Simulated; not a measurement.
**Mg2Ge (Fm-3m): a many-body input that goes wrong, and its mend**

Aim: the G0W0 gap of Mg2Ge (Fm-3m). The first input has a fault.

Program: an electronic-structure code. Level of theory: G0W0 on PBE, plane waves, PAW; PAW set soft_1. Results are calculated unless marked as measured.

The database entry behind the starting cell differs from later determinations by our own check (0.1 to 0.3 % short, probably kX units), so it need not match the best structure at ambient conditions.

## Step 1: Set-up

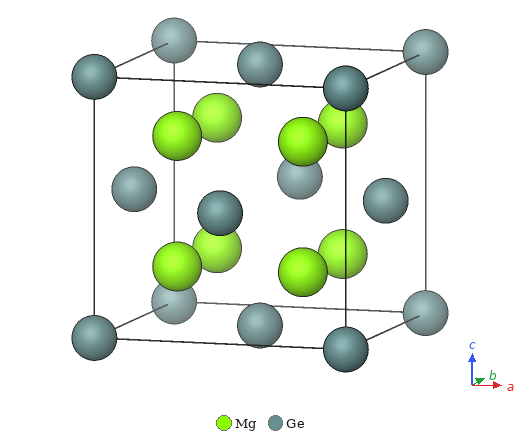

The starting structure, seen slightly off an axis (magnesium green, germanium teal). This picture shows the conventional cell, with its axes. Some periodic images of atoms are drawn too.

The cell and positions come from the Crystallography Open Database and are kept as given unless a step says otherwise.

## Step 2: First try

input.yaml reads:

```yaml
crystal:
  lattice:
    - [0.0, 3.189, 3.189]
    - [3.189, 0.0, 3.189]
    - [3.189, 3.189, 0.0]
  atoms:
    - { symbol: Mg, position: [0.25, 0.25, 0.25] }
    - { symbol: Mg, position: [0.75, 0.75, 0.75] }
    - { symbol: Ge, position: [0.0, 0.0, 0.0] }
kpoints:
  mp_grid: { grid: [4, 4, 4] }
hamiltonian:
  xc: pbe
  pseudopotentials: { kind: paw, paw: { folder: soft_1 } }
scf:
  occupations: { method: fixed }
gw:
  n_empty_bands: 4
  ecut_chi: 40
  qp_bands: [v2, c2]
  qp_kpoints: band_edges
  screening: { model: contour_deformation }
```

Command:

```sh
dft run input.yaml --threads 24 --pin off --max-ram 82944MiB --backend cuda --events-out ev --progress --plain --runs-dir out --devices 1 --max-vram 78GiB
```

Numbers of over 12 decimals in the logs are rounded to 6 here.

What it wrote:

```text
GPUs: using 1 of 1 available (devices: 1).
Engine: dft, aarch64-unknown-linux-gnu
Pseudopotentials: kind: paw
Pseudopotential: Mg, paw, valence charge 10, recommended cutoff 420 eV (normal), soft_1/Mg.paw
Pseudopotential: Ge, paw, valence charge 14, recommended cutoff 420 eV (normal), soft_1/Ge.paw
Functional definition: PBE
  parameter kappa = 0.804
  parameter beta = 0.066725
  exchange = pbe_x(kappa = kappa, mu = beta*pi^2/3)
  correlation = pbe_c(beta = beta)
device memory: the entry about to start is reckoned to put 2.5 GiB on a device that reports 180.1 GiB free (of which the cap on the GPU budget leaves the run 78.0 GiB)
GPU FFT provider: cuFFT
GPU libraries: cuBLAS 13.8.1, cuFFT 12.4.0, cuSOLVER 12.3.2
GPU matrix products: emulated (plane waves: as basis.precision tells), large ones in fixed point in workspaces of 1.00 GiB
Crystal: 3 atoms, lattice volume = 64.862 Å³
Basis set: ecut = 420 eV, 1243 PW (Γ)
Bands: 21, of which v1, the nominal top of the filled ones, is band 17 counted from 1 (16 counted from 0)
Symmetry: 48 space group operations
Space group: Fm-3m (ITA 225), of the structure as read, at distance tolerance 4.0e-5 Å
k-points: 8 of 64
Non-local potential: Mg, projectors of the file, l = 0: 3, l = 1: 2, l = 2: 1
Non-local potential: Ge, projectors of the file, l = 0: 2, l = 1: 2, l = 2: 3, l = 3: 1
PAW form: soft (Blöchl's): semilocal exchange-correlation on the pseudo side does not see the compensation charge
PAW one-centre angular grid: Mg, 110 points (default); XC on 64 Gauss nodes
PAW one-centre angular grid: Ge, 590 points (default); XC on 64 Gauss nodes
Initial density: superposition of atomic densities (chi_scale 0.1, normalization cell, long waves kept (reshape's long-wave potential 0.00 eV rms))
Initial wavefunctions: pseudopotential atomic-orbital guess
GPU buffer pool allocated for 32768 grid points (all kernels)
GPU transforms: local potential and band sums: pruned to the plane-wave sphere, on 30×32×32
Functional: x = pbe(κ = 0.804, μ = 0.219515), c = pbe(β = 0.066725)
SCF iter   1: F=—  HF=-8143.286061 eV  |F-HF|=—  |Δ(HF+E_count)|=         —  Δρ=3.38e-2  dr2=6.19e-1  ethr=3.10e-3  ⟨swp⟩=4.9  Hψ=666  notcnv=0  defer=9
preconditioner: auto → none  [insulator: Δε(μ)=0.250 eV  Ē_g=7.455 eV  n_scr=14 (ndim 8)  ℏωp=13.0 eV  f_vac=0.000  ε∞_Penn≈4.1]
SCF iter   2: F=—  HF=-8143.214597 eV  |F-HF|=—  |Δ(HF+E_count)|=   7.15e-2  Δρ=1.43e-2  dr2=1.01e-1  ethr=1.82e-3  ⟨swp⟩=2.0  Hψ=319  notcnv=0  defer=10
SCF iter   3: F=—  HF=-8143.237818 eV  |F-HF|=—  |Δ(HF+E_count)|=   2.32e-2  Δρ=2.99e-3  dr2=4.39e-3  ethr=2.96e-4  ⟨swp⟩=2.0  Hψ=259  notcnv=0  defer=12
SCF iter   4: F=—  HF=-8143.237716 eV  |F-HF|=—  |Δ(HF+E_count)|=   1.02e-4  Δρ=1.36e-3  dr2=5.97e-4  ethr=1.29e-5  ⟨swp⟩=2.0  Hψ=268  notcnv=0  defer=12
SCF iter   5: F=—  HF=-8143.237922 eV  |F-HF|=—  |Δ(HF+E_count)|=   2.07e-4  Δρ=2.61e-4  dr2=3.90e-5  ethr=1.76e-6  ⟨swp⟩=2.0  Hψ=260  notcnv=0  defer=12
SCF iter   6: F=—  HF=-8143.237908 eV  |F-HF|=—  |Δ(HF+E_count)|=   1.50e-5  Δρ=2.93e-5  dr2=3.59e-7  ethr=1.15e-7  ⟨swp⟩=2.0  Hψ=240  notcnv=0  defer=2
SCF iter   7: F=-8143.237907 eV  HF=-8143.237907 eV  |F-HF|=4.92e-9  |Δ(HF+E_count)|=   2.33e-7  Δρ=4.21e-6  dr2=5.36e-9  ethr=2.94e-10  ⟨swp⟩=5.9  Hψ=652  notcnv=0
SCF 1 converged in 7 iterations: F = -8143.237907 eV  dr2 = 5.36e-9
[...]
device memory: the entry about to start is reckoned to put 3.7 GiB on a device that reports 180.2 GiB free (of which the cap on the GPU budget leaves the run 78.0 GiB)
NSCF: frozen V_eff on 8 k-points
[...]
device memory: the entry about to start is reckoned to put 2.6 GiB on a device that reports 181.0 GiB free (of which the cap on the GPU budget leaves the run 78.0 GiB)
NSCF: frozen V_eff on 8 k-points
G₀W₀ screening: q 1/8
[... further progress lines ...]
device memory: the entry about to start is reckoned to put 0.3 GiB on a device that reports 182.3 GiB free (of which the cap on the GPU budget leaves the run 78.0 GiB)
NSCF: frozen V_eff on 1 k-points
device memory: the entry about to start is reckoned to put 0.3 GiB on a device that reports 182.3 GiB free (of which the cap on the GPU budget leaves the run 78.0 GiB)
NSCF: frozen V_eff on 1 k-points
device memory: the entry about to start is reckoned to put 0.3 GiB on a device that reports 182.3 GiB free (of which the cap on the GPU budget leaves the run 78.0 GiB)
NSCF: frozen V_eff on 1 k-points
SCF converged after 7 iterations
Free energy (F): -8143.237907 eV
Harris-Foulkes:  -8143.237907 eV  (|F-HF|=4.92e-9)
Internal energy: -8143.237907 eV  (E = F + TS)
E sigma→0 (E₀):  -8143.237907 eV
Fermi energy:    6.936928 eV
--- Per-component energies (eV) ---
  E_band       = -851.721954
  E_kinetic    = 233.718967
  E_local      = -5703.368206  (includes V_loc(G=0)·N_el)
  E_nonlocal   = 607.978826
  E_hartree    = 2262.127389
  E_xc         = -124.924769
  E_vxc        = -133.946377  (∫ρ·V_xc dr)
  E_paw        = -2616.239241  (= ΣΔE_a)
  E_vpaw       = -380.361207  (= ΣTr[D̂ρ^β])
  E_aug_tail   = -0.000322  (compensation charges beyond the density's cutoff)
  E_ewald      = -2802.530551
  E_smearing   = -0.000000  (= −TS)
  E_closure    = -0.000000  (closes the sum)
  Σ components = -8143.237907   (vs F -8143.237907, Δ=0.00e0)
--- Band table (eV; the first three rows and the last of 8) ---
  k-point 0: bands = [... 13 lower, -2.8211, 6.9369, 6.9369, 6.9369, 7.9880, 9.7247, 9.7247, 9.7247]
  k-point 1: bands = [... 13 lower, -2.3224, 3.9199, 6.4874, 6.4874, 8.3264, 10.1600, 10.1600, 11.7162]
  k-point 2: bands = [... 13 lower, -1.5664, 2.0547, 6.1964, 6.1964, 7.9291, 9.6580, 9.6580, 11.7378]
  k-point 7: bands = [... 13 lower, -1.0658, 3.2339, 3.2339, 4.2080, 9.6950, 10.6409, 10.6935, 10.6935]
--- G₀W₀: contour deformation, 8 samples at zero and on the imaginary axis and 2 off it, 64 q-points, 4 empty bands' worth ---
  eigenvalues of the whole cell's RPA ε∞ on this k-mesh (on a slab, of 1 + 4πα/V) = 38.2437, 38.2437, 38.2437; static W/v taken at q = 0 is 0.026148
  gw.qp_kpoints: band_edges: 6 of 8 stored k-points solved, in 1 pass; an edge of the gap read off the rows below is read off those points alone
    valence top: of the k-points left out ik 5 came nearest to being solved in a further pass, in band 17 (counted from 1, as in the quasiparticle table): it holds the edge there only if its correction is more favourable than any solved in that band by at least 0.840 eV; those differ by 0.410 eV
    conduction bottom: of the k-points left out ik 5 came nearest to being solved in a further pass, in band 18 (counted from 1, as in the quasiparticle table): it holds the edge there only if its correction is more favourable than any solved in that band by at least 1.669 eV; those differ by 0.688 eV
  `?` marks the rows in doubt; gw_qp.tsv's column doubts and the gw_qp event give each row's grounds
    ik  band        ε_KS         Σx   Σc(E_QP)       V_xc       Z   E_QP_lin       E_QP  E_QP is
     0    16      6.9369   -13.1164     2.2163   -11.8031  0.7812     7.8272     7.8398  root
     0    17      6.9369   -13.1164     2.2163   -11.8031  0.7812     7.8272     7.8398  root
     0    18      7.9880    -7.9977    -2.3831   -12.0701  0.7925     9.7111     9.6772  root
     0    19      9.7247    -6.2251    -2.3199   -10.2189  0.7885    11.4202    11.3986  root
     1    16      6.4874   -13.0656     2.2462   -11.6214  0.7749     7.2805     7.2894  root
     1    17      6.4874   -13.0656     2.2462   -11.6214  0.7749     7.2805     7.2894  root
     1    18      8.3264    -7.2842    -2.3446   -11.2381  0.7893     9.9607     9.9357  root
     1    19     10.1600    -5.7729    -2.4573    -9.9193  0.7914    11.8861    11.8493  root
     2    16      6.1964   -13.2103     2.3477   -11.5933  0.7685     6.9185     6.9271  root
     2    17      6.1964   -13.2103     2.3477   -11.5933  0.7685     6.9185     6.9271  root
     2    18      7.9291    -7.5117    -2.3219   -11.3755  0.7893     9.4927     9.4710  root
     2    19      9.6580    -5.2987    -2.4561    -9.3105  0.7927    11.2368    11.2137  root
     3    16      5.6346   -12.9116     2.4310   -11.1153  0.7537     6.2587     6.2693  root
     3    17      5.6346   -12.9116     2.4310   -11.1153  0.7537     6.2587     6.2693  root
[...]
4    18      7.9227    -5.6488    -2.3250    -9.2692  0.7902     9.2209     9.2181  root
     4    19     10.2293    -6.0509    -2.5158   -10.2548  0.7940    11.9602    11.9175  root
     6    16      4.9103   -13.1297     2.6928   -10.9302  0.7430     5.3991     5.4037  root
     6    17      4.9103   -13.1297     2.6928   -10.9302  0.7430     5.3991     5.4037  root
     6    18      7.0431    -5.0799    -2.2953    -8.3769  0.7882     8.0783     8.0448  root ?
     6    19      7.4510    -6.6920    -2.1174   -10.2158  0.7907     8.8609     8.8574  root
```

Elapsed: 1.7 s, on 1 × NVIDIA GB200 (shared by 2 runs) with 24 threads of Arm Neoverse V2, shared host; peak memory 1.1 GiB.

Q: What is the fault?

The run ended normally, though the input holds a fault or crude settings.

The fault: four empty bands in G0W0. The sums over empty states are cut off almost at the gap, so screening and correlation are far from complete.

It printed a gap of 0.20 eV, which is an artefact of the settings.

## Step 3: A better input

G0W0 replaces the xc potential by the self-energy, built once from these orbitals. Only a window of levels is corrected, while the sums run over the empty bands that the input names. This step takes PAW set soft_1 files.

Edit input.yaml of step 2 so:

```diff
@@ -17,4 +17,4 @@
 gw:
-  n_empty_bands: 4
-  ecut_chi: 40
+  n_empty_bands: 193
+  ecut_chi: 120
   qp_bands: [v2, c2]
```

What it wrote:

```text
GPUs: using 1 of 1 available (devices: 1).
[...]
GPU FFT provider: cuFFT
GPU libraries: cuBLAS 13.8.1, cuFFT 12.4.0, cuSOLVER 12.3.2
[...]
Crystal: 3 atoms, lattice volume = 64.862 Å³
Basis set: ecut = 420 eV, 1243 PW (Γ)
Bands: 21, of which v1, the nominal top of the filled ones, is band 17 counted from 1 (16 counted from 0)
[... 1 set-up line as in the run before ...]
[...]
k-points: 8 of 64
[...]
GPU buffer pool allocated for 32768 grid points (all kernels)
[...]
SCF iter   1: F=—  HF=-8143.286061 eV  |F-HF|=—  |Δ(HF+E_count)|=         —  Δρ=3.38e-2  dr2=6.19e-1  ethr=3.10e-3  ⟨swp⟩=4.9  Hψ=666  notcnv=0  defer=9
[...]
SCF iter   7: F=-8143.237907 eV  HF=-8143.237907 eV  |F-HF|=4.92e-9  |Δ(HF+E_count)|=   2.33e-7  Δρ=4.21e-6  dr2=5.36e-9  ethr=2.94e-10  ⟨swp⟩=5.9  Hψ=652  notcnv=0
SCF 1 converged in 7 iterations: F = -8143.237907 eV  dr2 = 5.36e-9
[...]
0    16      6.9369   -13.1164     0.8116   -11.8031  0.7537     6.4319     6.4351  root
     0    17      6.9369   -13.1164     0.8116   -11.8031  0.7537     6.4319     6.4351  root
     0    18      7.9880    -7.9977    -3.9606   -12.0701  0.7630     8.1000     8.0998  root
     0    19      9.7247    -6.2251    -4.0397   -10.2189  0.7452     9.6788     9.6787  root
     1    16      6.4874   -13.0656     0.9381   -11.6214  0.7506     5.9770     5.9813  root
     1    17      6.4874   -13.0656     0.9381   -11.6214  0.7506     5.9770     5.9813  root
     1    18      8.3264    -7.2842    -3.9082   -11.2381  0.7584     8.3721     8.3720  root
     1    19     10.1600    -5.7729    -4.2111    -9.9193  0.7468    10.0955    10.0954  root
[...]
6    16      4.9103   -13.1297     1.6522   -10.9302  0.7303     4.3559     4.3631  root
     6    17      4.9103   -13.1297     1.6522   -10.9302  0.7303     4.3559     4.3631  root
     6    18      7.0431    -5.0799    -3.4487    -8.3769  0.7673     6.8913     6.8915  root
     6    19      7.4510    -6.6920    -3.5612   -10.2158  0.7623     7.4136     7.4136  root
[key lines of the parts left out:]
SCF converged after 7 iterations
Free energy (F): -8143.237907 eV
Fermi energy:    6.936928 eV
```

Elapsed: 2.3 s, on 1 × NVIDIA GB200 (shared by 2 runs) with 24 threads; peak memory 1.3 GiB.

This step gave:

```yaml
bands_summed: 210
rpa_eps_infinity_on_this_mesh_eigenvalues: 37.80, 37.80, 37.80
plane_waves_in_the_screening_matrix: 181
q_points_in_the_mesh: 64
g0w0_gap_on_the_mesh: 0.4563 eV
k_of_the_valence_top: 0, 0, 0
k_of_the_conduction_bottom: 0, -0.5, -0.5
starting_gap_on_the_mesh: 0.1062 eV
z_at_the_valence_top: 0.7537
z_at_the_conduction_bottom: 0.7673
least_direct_g0w0_gap_on_the_computed_points: 1.665 eV
```

The gap on the mesh goes from 0.11 eV to 0.46 eV, a correction of +0.35 eV. Between the two edge states, bare exchange in place of the xc potential would open the gap by 4.61 eV, and correlation takes back 4.26 eV.

## Step 4: Results

* first try: converged after 1.7 s
* better run: G0W0 gap on the mesh 0.46 eV (4×4×4 mesh, 193 empty bands, screening to 120 eV, PAW set soft_1 files)

**Reading.** The second run differs in: empty bands and screening cutoff (eV). Bands and cutoff are finite, so the gap is not at the basis limit. The miss can reach some tenths of an eV and take either sign; the mesh is an error of its own. The 4×4×4 mesh is coarse for this cell (its supercell is 18 Å along the shortest edge). The RPA ε∞ on it, from the PBE start, is 37.80; such meshes misread the long-range screening, most where the gap is narrow. The RPA ε∞ on this mesh reaches over 25; with a narrow direct gap a coarse mesh can overstate it, and the correction is then too small. The many-body steps are scalar-relativistic: spin-orbit coupling is not in them.

[Paths, hosts, dates, memory and timing lines, banners, echoed tables and standing remarks are left out of the program output.]

[Logs are printed without paths, hosts, clocks, repeated set-up lines and the standing remarks that a program may print on its own settings, such as how far it seeks lower states.]

[Runs of the session that timed out or met a known fault of the program may be left out.]

[Cells called generated may have been cut or substituted from an entry of the Crystallography Open Database or the Materials Project.]

[Hosts, paths, dates, database ids (printed as entryN), source tags and the programs' standing remarks are cut or masked in the printed files.]
